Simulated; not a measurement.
# CHBS (triplet): correlated methods under varied settings at distance C2–H4 = 1.076 Å

What do other methods and options give for CHBS (triplet) at this geometry, and how long do they take?

The runs use an electronic-structure code, Gaussian basis; the settings change from run to run.

19 further runs of the same task are left out: 2 for a mislabelled method, 13 that didn't finish, 4 set aside as unsound or not needed.

### 1 The geometry

The geometry derives from a PBE0/def2-TZVP stationary point (not a proven minimum). One bond is set to the value named and the two fragments are kept rigid.

4 atoms, charge 0, spin multiplicity 3.

Atoms are counted from 1 here; the program's logs count them from 0.

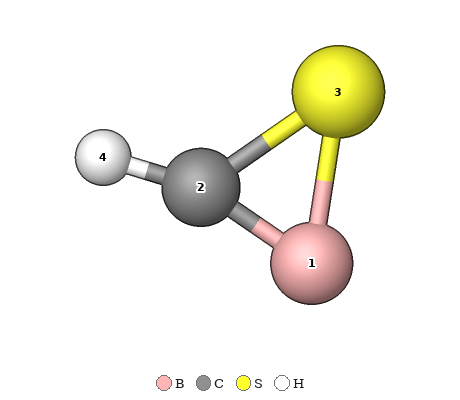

The geometry (boron pink, carbon grey, sulfur yellow, hydrogen white); atoms are numbered from 1 in the order of the file.

### 2 NEVPT4(SD)(4,5)/STO-3G

The input, in.yaml:

```yaml
crystal:
  periodic: [false, false, false]
  atoms:
    - {symbol: B, position_ang: [0.000000, -0.940798, 0.805566]}
    - {symbol: C, position_ang: [0.000000, 0.456437, 1.026812]}
    - {symbol: S, position_ang: [0.000000, 0.101630, -0.703595]}
    - {symbol: H, position_ang: [0.000000, 1.418810, 1.507124]}
basis:
  gaussian: {orbitals: STO-3G}
magnetization: {spin_polarized: false, initial_magnetization: 2}
correlation: {method: fic_nevpt4_sd, electrons: outside_noble_gas, active_space: {window: {electrons: 4, orbitals: 5}}}
accuracy: high
```

Started as:

```bash
dft run in.yaml --threads 1 --pin off --events-out ev --progress --plain --max-ram 2393MiB
```

Output:

```text
Functional definition: HF
  name "HF"
  cite "Fock, Z. Phys. 61, 126 (1930) doi:10.1007/BF01340294"
  parent pbe
  exchange = exact_x
  correlation = 0
366 factors; integrals over basis functions are off by at most 8.8e-9 eV
mean field evaluation 1: about -12389.9210 eV, gradient 1.3e1 eV
mean field evaluation 2: about -12389.9775 eV, gradient 1.2e1 eV
mean field evaluation 4: about -12391.4596 eV, gradient 2.4e0 eV
mean field evaluation 8: about -12391.5287 eV, gradient 1.9e-4 eV
mean field evaluation 16: about -12391.4683 eV, gradient 9.2e-1 eV
mean field -12391.52785652 eV, -455.3802494478 hartree, gradient 8.6e-8 eV, S^2 2.000000; 2 other end points of the search recorded, 0 dependent functions left out
reference -12391.52785652 eV, -455.3802494478 hartree; 15, 13 occupied and 5, 7 virtual orbitals, 366 factors
state -12392.18242212 eV, -455.4043042899 hartree
state -12392.18242212 eV, -455.4043042899 hartree; corrected -12395.55881338 eV, -455.5283843800 hartree
Total energy: -12395.55881338 eV, -455.5283843800 hartree
```

Run time: 0.81 s. Hardware: 1 thread of Arm Neoverse V1, shared host.

From the report: 48 determinants; active occupations 1.96, 1.00, 0.99, 0.04, 0.01.

### 3 MP2 on ROHF/STO-3G

Edit in.yaml of step 2 so:

```diff
@@ -10,3 +10,4 @@
 magnetization: {spin_polarized: false, initial_magnetization: 2}
-correlation: {method: fic_nevpt4_sd, electrons: outside_noble_gas, active_space: {window: {electrons: 4, orbitals: 5}}}
-accuracy: high
+hamiltonian: {pseudopotentials: {relativity: none}}
+correlation: {method: mp2, electrons: outside_noble_gas}
+output: {forces: true}
```

The command is unchanged.

Output:

```text
Functional definition: HF
  name "HF"
  cite "Fock, Z. Phys. 61, 126 (1930) doi:10.1007/BF01340294"
  parent pbe
  exchange = exact_x
  correlation = 0
243 factors; integrals over basis functions are off by at most 6.7e-5 eV
mean field evaluation 1: about -12389.9276 eV, gradient 1.3e1 eV
mean field evaluation 2: about -12389.9771 eV, gradient 1.2e1 eV
mean field evaluation 4: about -12391.4592 eV, gradient 2.4e0 eV
mean field evaluation 8: about -12391.5284 eV, gradient 1.9e-4 eV
mean field evaluation 16: about -12391.4682 eV, gradient 9.2e-1 eV
mean field -12391.52768356 eV, -455.3802430916 hartree, gradient 2.2e-6 eV, S^2 2.000000; 2 other end points of the search recorded, 0 dependent functions left out
mean field evaluation 32: about -12391.6242 eV, gradient 2.0e-4 eV
7 core orbitals not correlated: weight in the atoms' cores, before any rotation towards them, 1.000 or more for the frozen orbitals, at most 0.000 for the correlated occupied ones
reference -12391.52768356 eV, -455.3802430916 hartree; 8, 6 occupied and 5, 7 virtual orbitals, 243 factors
second order -3.34344345 eV of doubles, -0.03969323 eV of singles
the calculation of the forces begins
Total energy: -12394.91082024 eV, -455.5045710714 hartree
Atom 0 at     0.000000    -0.940798     0.805566 Å, force     0.000000     1.055457     1.073459 eV/Å
Atom 1 at     0.000000     0.456437     1.026812 Å, force    -0.000000    -2.113976     0.256162 eV/Å
Atom 2 at     0.000000     0.101630    -0.703595 Å, force    -0.000000     0.388203    -1.667359 eV/Å
Atom 3 at     0.000000     1.418810     1.507124 Å, force     0.000000     0.670315     0.337739 eV/Å
Dipole moment:    -0.000000     0.124652    -0.213094 e Å
```

Wall time 0.24 s (1 thread of Arm Neoverse V1, shared host).

### 4 NEVPT4(SD)(4,6)/STO-3G

Edit in.yaml of step 3 so:

```diff
@@ -10,4 +10,2 @@
 magnetization: {spin_polarized: false, initial_magnetization: 2}
-hamiltonian: {pseudopotentials: {relativity: none}}
-correlation: {method: mp2, electrons: outside_noble_gas}
-output: {forces: true}
+correlation: {method: fic_nevpt4_sd, electrons: outside_noble_gas, active_space: {window: {electrons: 4, orbitals: 6}}}
```

Launched as before.

Output:

```text
Functional definition: HF
  name "HF"
  cite "Fock, Z. Phys. 61, 126 (1930) doi:10.1007/BF01340294"
  parent pbe
  exchange = exact_x
  correlation = 0
243 factors; integrals over basis functions are off by at most 6.7e-5 eV
mean field evaluation 1: about -12389.9276 eV, gradient 1.3e1 eV
mean field evaluation 2: about -12389.9771 eV, gradient 1.2e1 eV
mean field evaluation 4: about -12391.4592 eV, gradient 2.4e0 eV
mean field evaluation 8: about -12391.5284 eV, gradient 1.9e-4 eV
mean field evaluation 16: about -12391.4682 eV, gradient 9.2e-1 eV
mean field -12391.52768356 eV, -455.3802430916 hartree, gradient 2.2e-6 eV, S^2 2.000000; 2 other end points of the search recorded, 0 dependent functions left out
reference -12391.52768356 eV, -455.3802430916 hartree; 15, 13 occupied and 5, 7 virtual orbitals, 243 factors
state -12392.23606381 eV, -455.4062755859 hartree
state -12392.23606381 eV, -455.4062755859 hartree; corrected -12395.54357559 eV, -455.5278244017 hartree
Total energy: -12395.54357559 eV, -455.5278244017 hartree
```

Run time: 0.93 s. Hardware: 1 thread of Arm Neoverse V1, shared host.

From the report: 112 determinants; active occupations 1.96, 1.00, 0.99, 0.04, 0.01, 0.00.

### 5 CCSD(T) on UHF/6-31G

The input, in.yaml:

```yaml
crystal:
  periodic: [false, false, false]
  atoms:
    - {symbol: B, position_ang: [0.000000, -0.940798, 0.805566]}
    - {symbol: C, position_ang: [0.000000, 0.456437, 1.026812]}
    - {symbol: S, position_ang: [0.000000, 0.101630, -0.703595]}
    - {symbol: H, position_ang: [0.000000, 1.418810, 1.507124]}
basis:
  gaussian: {orbitals: 6-31G}
magnetization: {spin_polarized: true, initial_magnetization: 2}
hamiltonian: {pseudopotentials: {relativity: scalar}}
correlation: {method: ccsd_t, electrons: all}
scf: {lower_state_search: off}
```

Launched as before.

Output:

```text
Functional definition: HF
  name "HF"
  cite "Fock, Z. Phys. 61, 126 (1930) doi:10.1007/BF01340294"
  parent pbe
  exchange = exact_x
  correlation = 0
these checks for a lower state are left out or cut short: stability, starts, cluster_reference, orbital_swaps, neighbouring_geometries, increment
425 factors; integrals over basis functions are off by at most 2.3e-4 eV
mean field evaluation 1: about -12554.9092 eV, gradient 1.0e1 eV
mean field evaluation 2: about -12555.0013 eV, gradient 1.1e1 eV
mean field evaluation 4: about -12556.3343 eV, gradient 2.1e0 eV
mean field evaluation 8: about -12556.4167 eV, gradient 2.5e-1 eV
mean field evaluation 16: about -12556.4200 eV, gradient 7.0e-6 eV
mean field -12556.41995350 eV, -461.4399222438 hartree, gradient 7.0e-6 eV, S^2 2.019063; 0 other end points of the search recorded, 0 dependent functions left out
reference -12556.41995350 eV, -461.4399222438 hartree; 15, 13 occupied and 18, 20 virtual orbitals, 425 factors
second order -4.78950073 eV of doubles, -0.00000000 eV of singles
cycle   1  -5.05936045 eV  change   -2.7e-1 eV  update   9.3e-2
cycle   2  -5.31176062 eV  change   -2.5e-1 eV  update   3.7e-2
cycle   3  -5.40998346 eV  change   -9.8e-2 eV  update   2.3e-2
cycle   4  -5.41870227 eV  change   -8.7e-3 eV  update   1.0e-2
cycle   5  -5.42002901 eV  change   -1.3e-3 eV  update   4.2e-3
cycle   6  -5.42058922 eV  change   -5.6e-4 eV  update   2.1e-3
cycle   7  -5.42074542 eV  change   -1.6e-4 eV  update   9.8e-4
cycle   8  -5.42091808 eV  change   -1.7e-4 eV  update   4.0e-4
cycle   9  -5.42087457 eV  change    4.4e-5 eV  update   1.5e-4
cycle  10  -5.42087858 eV  change   -4.0e-6 eV  update   5.5e-5
cycle  11  -5.42088788 eV  change   -9.3e-6 eV  update   2.1e-5
perturbative correction -0.21093584 eV, -0.0077517491 hartree
Total energy: -12562.05177721 eV, -461.6468879480 hartree
Relativity: scalar
Checks for a lower state left out: stability, starts, cluster_reference, orbital_swaps, neighbouring_geometries, increment
```

It took 1.3 s on 1 thread of Arm Neoverse V1, shared host.

From the report: ⟨S²⟩ of the determinant 2.019 (pure triplet: 2.00); correlation -5.6318 eV; T1 0.022; largest double amplitude 0.05.

### 6 CCSD/cc-pVDZ

Edit in.yaml of step 5 so:

```diff
@@ -8,6 +8,6 @@
 basis:
-  gaussian: {orbitals: 6-31G}
+  gaussian: {orbitals: cc-pVDZ}
 magnetization: {spin_polarized: true, initial_magnetization: 2}
-hamiltonian: {pseudopotentials: {relativity: scalar}}
-correlation: {method: ccsd_t, electrons: all}
-scf: {lower_state_search: off}
+hamiltonian: {xc: {name: PBE}, pseudopotentials: {relativity: none}}
+correlation: {method: ccsd, electrons: all}
+accuracy: high
```

Launched as before.

Output:

```text
Functional definition: PBE
  name "PBE"
  cite "Perdew, Burke & Ernzerhof, Phys. Rev. Lett. 77, 3865 (1996) doi:10.1103/PhysRevLett.77.3865"
  parent pbe
  parameter kappa = 0.804
  parameter beta = 0.06672455060314922
  exchange = pbe_x(kappa = kappa, mu = beta*pi^2/3)
  correlation = pbe_c(beta = beta)
1128 factors; integrals over basis functions are off by at most 3.7e-9 eV
mean field evaluation 1: about -12546.3906 eV, gradient 3.8e1 eV
mean field evaluation 2: about -12546.3843 eV, gradient 3.8e1 eV
mean field evaluation 4: about -12553.8890 eV, gradient 7.9e0 eV
mean field evaluation 8: about -12554.3184 eV, gradient 1.1e-1 eV
mean field evaluation 16: about -12554.3186 eV, gradient 3.2e-5 eV
mean field -12554.31863220 eV, -461.3627001107 hartree, gradient 4.3e-8 eV, S^2 2.003582; 1 other end points of the search recorded, 0 dependent functions left out
reference -12531.80435974 eV, -460.5353158583 hartree; 15, 13 occupied and 36, 38 virtual orbitals, 1128 factors
second order -9.20512230 eV of doubles, -0.46375801 eV of singles
cycle   1  -9.50861840 eV  change    1.5e-1 eV  update   8.4e-2
cycle   2  -9.78075484 eV  change   -2.7e-1 eV  update   2.6e-2
cycle   3  -9.84671529 eV  change   -6.6e-2 eV  update   1.1e-2
cycle   4  -9.84698190 eV  change   -2.7e-4 eV  update   3.9e-3
cycle   5  -9.84736070 eV  change   -3.8e-4 eV  update   1.9e-3
cycle   6  -9.84708853 eV  change    2.7e-4 eV  update   6.6e-4
cycle   7  -9.84708683 eV  change    1.7e-6 eV  update   2.6e-4
cycle   8  -9.84711255 eV  change   -2.6e-5 eV  update   1.1e-4
cycle   9  -9.84708909 eV  change    2.3e-5 eV  update   4.3e-5
cycle  10  -9.84709018 eV  change   -1.1e-6 eV  update   1.8e-5
cycle  11  -9.84709792 eV  change   -7.7e-6 eV  update   8.9e-6
cycle  12  -9.84709618 eV  change    1.7e-6 eV  update   4.6e-6
cycle  13  -9.84709755 eV  change   -1.4e-6 eV  update   2.0e-6
cycle  14  -9.84709563 eV  change    1.9e-6 eV  update   7.9e-7
cycle  15  -9.84709572 eV  change   -8.4e-8 eV  update   2.9e-7
cycle  16  -9.84709561 eV  change    1.1e-7 eV  update   1.2e-7
cycle  17  -9.84709563 eV  change   -2.8e-8 eV  update   6.1e-8
cycle  18  -9.84709567 eV  change   -4.0e-8 eV  update   3.4e-8
cycle  19  -9.84709567 eV  change   1.5e-10 eV  update   2.3e-8
cycle  20  -9.84709565 eV  change    2.2e-8 eV  update   1.0e-7
cycle  21  -9.84709567 eV  change   -1.8e-8 eV  update   2.9e-8
cycle  22  -9.84709566 eV  change    7.4e-9 eV  update   8.6e-9
cycle  23  -9.84709567 eV  change   -3.4e-9 eV  update   3.3e-9
Total energy: -12541.65145540 eV, -460.8971899494 hartree
```

Wall time 10 s (1 thread of Arm Neoverse V1, shared host); peak memory 0.28 GiB.

From the report: ⟨S²⟩ of the determinant 2.004 (pure triplet: 2.00); correlation -9.8471 eV; T1 0.010; largest double amplitude 0.04. The orbitals are Kohn-Sham ones, so correlation energy and T1 don't compare with those on Hartree-Fock orbitals.

(Part 1 of 2 ends here.)
